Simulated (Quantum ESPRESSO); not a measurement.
# Zone-centre vibrations of PbI₂

PbI₂ in the trigonal space group P3̄m1; a = 4.470 Å and c = 6.782 Å. Zone-centre modes computed with LDA in Quantum ESPRESSO, at the computed lattice constants. Each line is drawn with a width of 4 cm⁻¹, chosen for the plot; the lines are those of transverse modes, and the longitudinal ones of polar modes lie higher.

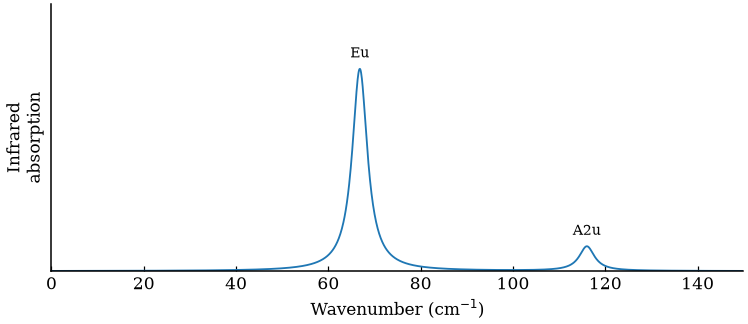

Of the 9 modes at the zone centre three are acoustic. The other 6 lie at four frequencies. In the infrared spectrum the Eu mode at 66.8 cm⁻¹ stands out.

```
frequency (cm⁻¹)  modes  symmetry  infrared (strongest = 100)
            66.8      2        Eu                         100
            81.2      2        Eg                           0
            97.5      1       A1g                           0
           116.0      1       A2u                          12
```

Measured cost of this study's runs, whether or not they are used above (LDA, PbI2, 3 atoms, k-mesh 6×6×4, cutoff 70 Ry), on shared hosts:

| program | run | hardware | wall time |
| --- | --- | --- | --- |
| Quantum ESPRESSO's pw.x | SCF | 4 MPI ranks of Intel Xeon 6975P-C (Granite Rapids) | 9.5 s |
| Quantum ESPRESSO's ph.x | phonons by linear response | 4 MPI ranks of Intel Xeon 6975P-C (Granite Rapids) | 4.4 min |
| Quantum ESPRESSO's dynmat.x | zone-centre modes, IR and Raman | 1 thread of Intel Xeon 6975P-C (Granite Rapids) | 0.63 s |

Each time is that of one step. Some steps read the files of earlier runs, which need not all be listed here.

[This study's Quantum ESPRESSO runs used version 7.5.]
